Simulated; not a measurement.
BSiH₂OF: molecular dynamics (part 1 of 2)

BSiH₂OF, SMILES FB1O[SiH2]1, computed with RKS revPBE-d3bjatm/def2-SVP.

The geometry comes from this level: PBE0-D4/def2-TZVP. Figures and captions count atoms from 1; the log counts them from 0 in places.

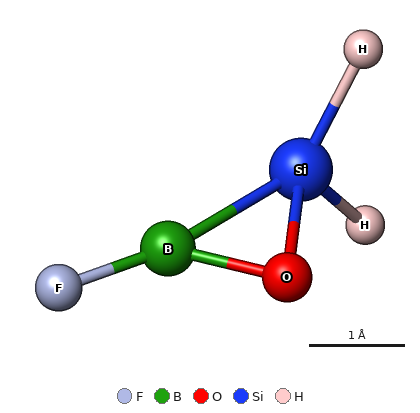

The input geometry (ball-and-stick view, seen at a tilt).

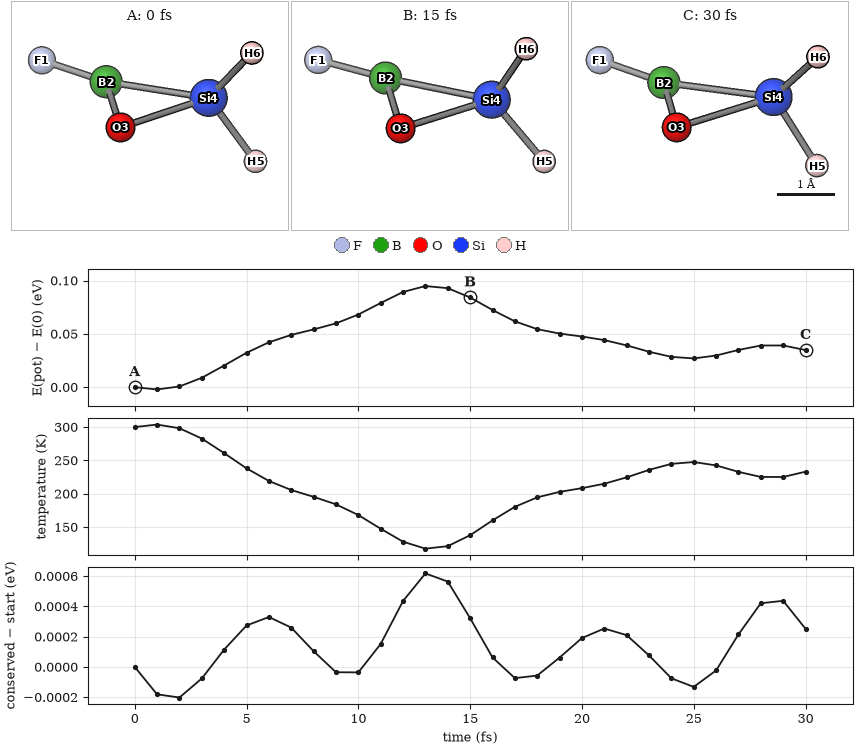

Frames of the molecular dynamics (ball-and-stick, seen at a tilt) above the curves, on which the letters mark them. The trajectory kept here has 31 frames over 30 fs. The temperature starts at 300 K, ranges from 118 to 304 K and averages 213 K over the second half. The potential energy ends 0.035 eV above its first value. The conserved quantity stays within 0.00082 eV. After an unweighted best fit of the last frame on the first, the root-mean-square displacement is 0.08 Å.

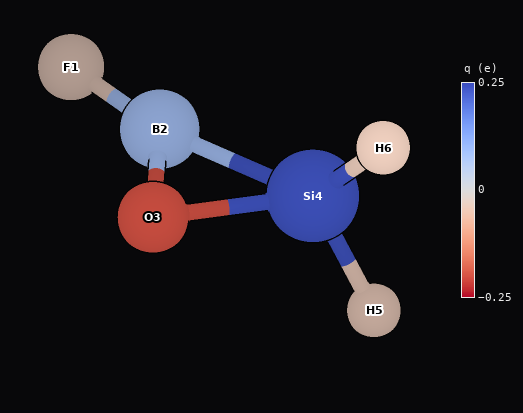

Mulliken charges, as the colour of each atom (ball-and-stick view, seen at a tilt; atoms are numbered from 1 in the order of the input). By element: F −0.04, B +0.08, O −0.20, Si +0.24 and H −0.04 e.

The input and output of the run follow.

## The input
```yaml
crystal:
  periodic: [false, false, false]
  atoms:
    - {symbol: F, position_ang: [0.367964, -2.252102, 0.866184]}
    - {symbol: B, position_ang: [0.222066, -1.033397, 0.415906]}
    - {symbol: O, position_ang: [1.038862, 0.031637, 0.490160]}
    - {symbol: Si, position_ang: [-0.382387, 0.567737, -0.379872]}
    - {symbol: H, position_ang: [-0.082428, 0.985358, -1.769265]}
    - {symbol: H, position_ang: [-1.122078, 1.636668, 0.330788]}
basis:
  gaussian: {orbitals: def2-SVP}
hamiltonian: {xc: {name: revPBE}, dispersion: d3bjatm}
md: {timestep: 1 fs, n_steps: 30, ensemble: nve, temperature: 300, initial_velocities: maxwell_boltzmann, seed: 329}
```

Command:
```bash
dft run in.yaml --threads 2 --pin off --events-out ev --progress --plain --max-ram 4352MiB
```

## What the program printed
```
Functional definition: revPBE
  name "revPBE"
  cite "Zhang & Yang, Phys. Rev. Lett. 80, 890 (1998) doi:10.1103/PhysRevLett.80.890"
  cite "Perdew, Burke & Ernzerhof, Phys. Rev. Lett. 77, 3865 (1996) doi:10.1103/PhysRevLett.77.3865"
  parameter kappa = 1.245
  parameter beta = 0.06672455060314922
  exchange = pbe_x(kappa = kappa, mu = beta*pi^2/3)
  correlation = pbe_c(beta = beta)
757 factors; their error is unknown
mean field evaluation 1: about -13336.7525 eV, gradient 5.4e1 eV
mean field evaluation 2: about -13292.5364 eV, gradient 1.5e2 eV
mean field evaluation 4: about -13341.8131 eV, gradient 1.5e1 eV
mean field evaluation 8: about -13342.1644 eV, gradient 1.6e-1 eV
mean field evaluation 16: about -13342.1141 eV, gradient 1.6e-5 eV
mean field -13342.11411448 eV, -490.3136500975 hartree, gradient 1.6e-5 eV, S^2 0.000000; 0 other end points of the search recorded, 0 dependent functions left out
the calculation of the forces begins
reference -13342.11415123 eV, -490.3136514478 hartree; 19, 19 occupied and 51, 51 virtual orbitals, 757 factors
md step     0: t =     0.00 fs  T =   300.0 K  F+E_penalty+E_count = -13342.34034374 eV  E_kin = 0.155112 eV  conserved = -13342.18523174 eV  (25 SCF iters)
these checks for a lower state are left out or cut short: starts, cluster_reference, orbital_swaps, neighbouring_geometries, increment
757 factors; their error is unknown
mean field -13342.11656602 eV, -490.3137401898 hartree, gradient 1.4e-5 eV, S^2 0.000000; 0 other end points of the search recorded, 0 dependent functions left out
the calculation of the forces begins
reference -13342.11660280 eV, -490.3137415414 hartree; 19, 19 occupied and 51, 51 virtual orbitals, 757 factors
md step     1: t =     1.00 fs  T =   303.8 K  F+E_penalty+E_count = -13342.34247003 eV  E_kin = 0.157057 eV  conserved = -13342.18541308 eV  (28 SCF iters, 3 dispersion substeps)
[... from here on the SCF iterations and repeated set-up lines of each step are left out, up to the last step ...]
md step     2: t =     2.00 fs  T =   298.3 K  F+E_penalty+E_count = -13342.33964423 eV  E_kin = 0.154210 eV  conserved = -13342.18543435 eV  (28 SCF iters, 3 dispersion substeps)
md step     3: t =     3.00 fs  T =   282.8 K  F+E_penalty+E_count = -13342.33151293 eV  E_kin = 0.146205 eV  conserved = -13342.18530817 eV  (28 SCF iters, 3 dispersion substeps)
md step     4: t =     4.00 fs  T =   260.9 K  F+E_penalty+E_count = -13342.32000567 eV  E_kin = 0.134888 eV  conserved = -13342.18511733 eV  (29 SCF iters, 3 dispersion substeps)
md step     5: t =     5.00 fs  T =   238.1 K  F+E_penalty+E_count = -13342.30808116 eV  E_kin = 0.123123 eV  conserved = -13342.18495805 eV  (28 SCF iters, 3 dispersion substeps)
md step     6: t =     6.00 fs  T =   219.2 K  F+E_penalty+E_count = -13342.29821664 eV  E_kin = 0.113315 eV  conserved = -13342.18490164 eV  (28 SCF iters, 3 dispersion substeps)
md step     7: t =     7.00 fs  T =   205.6 K  F+E_penalty+E_count = -13342.29127455 eV  E_kin = 0.106302 eV  conserved = -13342.18497206 eV  (28 SCF iters, 3 dispersion substeps)
md step     8: t =     8.00 fs  T =   195.4 K  F+E_penalty+E_count = -13342.28615365 eV  E_kin = 0.101026 eV  conserved = -13342.18512783 eV  (29 SCF iters, 3 dispersion substeps)
md step     9: t =     9.00 fs  T =   184.1 K  F+E_penalty+E_count = -13342.28047087 eV  E_kin = 0.095204 eV  conserved = -13342.18526705 eV  (28 SCF iters, 3 dispersion substeps)
md step    10: t =    10.00 fs  T =   168.1 K  F+E_penalty+E_count = -13342.27217283 eV  E_kin = 0.086905 eV  conserved = -13342.18526810 eV  (28 SCF iters, 3 dispersion substeps)
md step    11: t =    11.00 fs  T =   147.5 K  F+E_penalty+E_count = -13342.26136636 eV  E_kin = 0.076286 eV  conserved = -13342.18507991 eV  (29 SCF iters, 3 dispersion substeps)
md step    12: t =    12.00 fs  T =   128.1 K  F+E_penalty+E_count = -13342.25101549 eV  E_kin = 0.066219 eV  conserved = -13342.18479622 eV  (30 SCF iters, 3 dispersion substeps)
md step    13: t =    13.00 fs  T =   117.7 K  F+E_penalty+E_count = -13342.24546004 eV  E_kin = 0.060846 eV  conserved = -13342.18461372 eV  (31 SCF iters, 3 dispersion substeps)
md step    14: t =    14.00 fs  T =   121.4 K  F+E_penalty+E_count = -13342.24745999 eV  E_kin = 0.062792 eV  conserved = -13342.18466781 eV  (30 SCF iters, 3 dispersion substeps)
md step    15: t =    15.00 fs  T =   137.9 K  F+E_penalty+E_count = -13342.25618868 eV  E_kin = 0.071279 eV  conserved = -13342.18490985 eV  (30 SCF iters, 3 dispersion substeps)
md step    16: t =    16.00 fs  T =   160.1 K  F+E_penalty+E_count = -13342.26792239 eV  E_kin = 0.082753 eV  conserved = -13342.18516945 eV  (29 SCF iters, 3 dispersion substeps)
md step    17: t =    17.00 fs  T =   180.4 K  F+E_penalty+E_count = -13342.27857741 eV  E_kin = 0.093271 eV  conserved = -13342.18530636 eV  (27 SCF iters, 3 dispersion substeps)
md step    18: t =    18.00 fs  T =   194.6 K  F+E_penalty+E_count = -13342.28589782 eV  E_kin = 0.100609 eV  conserved = -13342.18528857 eV  (30 SCF iters, 3 dispersion substeps)
md step    19: t =    19.00 fs  T =   202.8 K  F+E_penalty+E_count = -13342.29004478 eV  E_kin = 0.104874 eV  conserved = -13342.18517046 eV  (29 SCF iters, 3 dispersion substeps)
md step    20: t =    20.00 fs  T =   208.4 K  F+E_penalty+E_count = -13342.29279767 eV  E_kin = 0.107757 eV  conserved = -13342.18504101 eV  (29 SCF iters, 3 dispersion substeps)
md step    21: t =    21.00 fs  T =   215.0 K  F+E_penalty+E_count = -13342.29616662 eV  E_kin = 0.111188 eV  conserved = -13342.18497823 eV  (28 SCF iters, 3 dispersion substeps)
md step    22: t =    22.00 fs  T =   224.6 K  F+E_penalty+E_count = -13342.30114481 eV  E_kin = 0.116123 eV  conserved = -13342.18502214 eV  (29 SCF iters, 3 dispersion substeps)
md step    23: t =    23.00 fs  T =   235.8 K  F+E_penalty+E_count = -13342.30707363 eV  E_kin = 0.121917 eV  conserved = -13342.18515637 eV  (28 SCF iters, 3 dispersion substeps)
md step    24: t =    24.00 fs  T =   244.8 K  F+E_penalty+E_count = -13342.31190331 eV  E_kin = 0.126597 eV  conserved = -13342.18530676 eV  (30 SCF iters, 3 dispersion substeps)
md step    25: t =    25.00 fs  T =   247.6 K  F+E_penalty+E_count = -13342.31336701 eV  E_kin = 0.128003 eV  conserved = -13342.18536402 eV  (30 SCF iters, 3 dispersion substeps)
md step    26: t =    26.00 fs  T =   242.5 K  F+E_penalty+E_count = -13342.31063914 eV  E_kin = 0.125384 eV  conserved = -13342.18525471 eV  (30 SCF iters, 3 dispersion substeps)
md step    27: t =    27.00 fs  T =   232.9 K  F+E_penalty+E_count = -13342.30541206 eV  E_kin = 0.120395 eV  conserved = -13342.18501709 eV  (30 SCF iters, 3 dispersion substeps)
md step    28: t =    28.00 fs  T =   225.2 K  F+E_penalty+E_count = -13342.30125099 eV  E_kin = 0.116440 eV  conserved = -13342.18481121 eV  (30 SCF iters, 3 dispersion substeps)
md step    29: t =    29.00 fs  T =   225.2 K  F+E_penalty+E_count = -13342.30121041 eV  E_kin = 0.116416 eV  conserved = -13342.18479468 eV  (30 SCF iters, 3 dispersion substeps)
these checks for a lower state are left out or cut short: starts, cluster_reference, orbital_swaps, neighbouring_geometries, increment
757 factors; their error is unknown
mean field -13342.08367165 eV, -490.3125313442 hartree, gradient 1.8e-5 eV, S^2 0.000000; 0 other end points of the search recorded, 0 dependent functions left out
the calculation of the forces begins
reference -13342.08370859 eV, -490.3125327015 hartree; 19, 19 occupied and 51, 51 virtual orbitals, 757 factors
757 factors; their error is unknown
mean field evaluation 256: about -13342.1341 eV, gradient 2.6e-2 eV
mean field -13342.08367165 eV, -490.3125313442 hartree, gradient 1.8e-5 eV, S^2 0.000000; 1 other end points of the search recorded, 0 dependent functions left out
the calculation of the forces begins
reference -13342.08370859 eV, -490.3125327015 hartree; 19, 19 occupied and 51, 51 virtual orbitals, 757 factors
md step    30: t =    30.00 fs  T =   233.1 K  F+E_penalty+E_count = -13342.30551658 eV  E_kin = 0.120537 eV  conserved = -13342.18497960 eV  (28 SCF iters, 3 dispersion substeps)
Total energy: -13342.30555351 eV, -490.3206853521 hartree
Atom 0 at     0.383386    -2.284167     0.885272 Å, force    -0.201863    -0.520396     0.041061 eV/Å
Atom 1 at     0.262632    -1.051896     0.436065 Å, force    -0.846145     0.373319    -0.477361 eV/Å
Atom 2 at     1.076640    -0.021629     0.524191 Å, force     0.355862     1.325398    -0.137384 eV/Å
Atom 3 at    -0.433698     0.619066    -0.417854 Å, force     0.731036    -1.461672     0.484097 eV/Å
Atom 4 at     0.006877     1.093307    -1.754370 Å, force     0.109225     0.009844    -0.296037 eV/Å
Atom 5 at    -1.107085     1.746762     0.258051 Å, force    -0.148114     0.273508     0.385623 eV/Å
Dipole moment:    -0.257218     0.188800    -0.172743 e Å
```

## Trajectory as extended XYZ (Å, eV, eV/Å), 31 frames, from step=0 to step=30
```
6
Properties=species:S:1:pos:R:3:forces:R:3 step=0 time_fs=0.0 energy=-13342.34034 temperature=300.0
F     0.3680   -2.2521    0.8662    0.0746  -0.8555   0.3021
B     0.2221   -1.0334    0.4159   -0.3215   0.0189  -0.1645
O     1.0389    0.0316    0.4902    1.3593   0.1683   0.6205
Si   -0.3824    0.5677   -0.3799   -1.0415   0.2779  -0.6019
H    -0.0824    0.9854   -1.7693    0.0889   0.1175  -0.3289
H    -1.1221    1.6367    0.3308   -0.1597   0.2729   0.1727
6
Properties=species:S:1:pos:R:3:forces:R:3 step=1 time_fs=1.0 energy=-13342.34247 temperature=303.8
F     0.3698   -2.2573    0.8675    0.0566  -0.6504   0.2511
B     0.2169   -1.0337    0.4212   -0.2204  -0.0287  -0.1865
O     1.0362    0.0348    0.4871    1.3653   0.0122   0.6744
Si   -0.3797    0.5691   -0.3819   -1.2544   0.4665  -0.4531
H    -0.0874    1.0026   -1.7700    0.0837   0.1005  -0.2925
H    -1.1289    1.6339    0.3563   -0.0308   0.0998   0.0066
6
Properties=species:S:1:pos:R:3:forces:R:3 step=2 time_fs=2.0 energy=-13342.33964 temperature=298.3
F     0.3718   -2.2629    0.8690    0.0312  -0.4302   0.1935
B     0.2115   -1.0341    0.4262   -0.0934  -0.0709  -0.1994
O     1.0343    0.0380    0.4845    1.3298  -0.1551   0.7124
Si   -0.3774    0.5706   -0.3842   -1.4313   0.6570  -0.3383
H    -0.0916    1.0208   -1.7735    0.0669   0.0659  -0.2038
H    -1.1360    1.6320    0.3819    0.0969  -0.0667  -0.1644
6
Properties=species:S:1:pos:R:3:forces:R:3 step=3 time_fs=3.0 energy=-13342.33151 temperature=282.8
F     0.3737   -2.2686    0.8705   -0.0005  -0.2040   0.1327
B     0.2060   -1.0346    0.4311    0.0532  -0.1030  -0.2075
O     1.0332    0.0410    0.4822    1.2550  -0.3274   0.7343
Si   -0.3757    0.5723   -0.3865   -1.5529   0.8148  -0.2613
H    -0.0951    1.0396   -1.7790    0.0433   0.0176  -0.0818
H    -1.1422    1.6295    0.4059    0.2018  -0.1979  -0.3164
6
Properties=species:S:1:pos:R:3:forces:R:3 step=4 time_fs=4.0 energy=-13342.32001 temperature=260.9
F     0.3756   -2.2745    0.8721   -0.0368   0.0196   0.0714
B     0.2006   -1.0351    0.4358    0.2128  -0.1212  -0.2143
O     1.0329    0.0439    0.4805    1.1451  -0.4982   0.7406
Si   -0.3745    0.5743   -0.3889   -1.6099   0.9159  -0.2143
H    -0.0983    1.0585   -1.7853    0.0180  -0.0380   0.0496
H    -1.1465    1.6252    0.4268    0.2708  -0.2781  -0.4329
6
Properties=species:S:1:pos:R:3:forces:R:3 step=5 time_fs=5.0 energy=-13342.30808 temperature=238.1
F     0.3775   -2.2803    0.8738   -0.0760   0.2336   0.0122
B     0.1954   -1.0357    0.4404    0.3781  -0.1237  -0.2230
O     1.0333    0.0465    0.4791    1.0056  -0.6614   0.7320
Si   -0.3738    0.5766   -0.3914   -1.6010   0.9460  -0.1846
H    -0.1012    1.0772   -1.7911   -0.0043  -0.0931   0.1677
H    -1.1481    1.6181    0.4436    0.2977  -0.3013  -0.5042
6
Properties=species:S:1:pos:R:3:forces:R:3 step=6 time_fs=6.0 energy=-13342.29822 temperature=219.2
F     0.3794   -2.2861    0.8755   -0.1166   0.4323  -0.0431
B     0.1905   -1.0365    0.4447    0.5421  -0.1102  -0.2356
O     1.0342    0.0487    0.4782    0.8433  -0.8117   0.7101
Si   -0.3736    0.5793   -0.3940   -1.5294   0.8979  -0.1612
H    -0.1042    1.0949   -1.7953   -0.0203  -0.1409   0.2550
H    -1.1470    1.6082    0.4556    0.2808  -0.2673  -0.5251
```

The run behind this (6 atoms in its input) needed 39 s of wall time on 2 threads of Arm Neoverse N1. The host was shared, so the time is rough. The program was a development build.
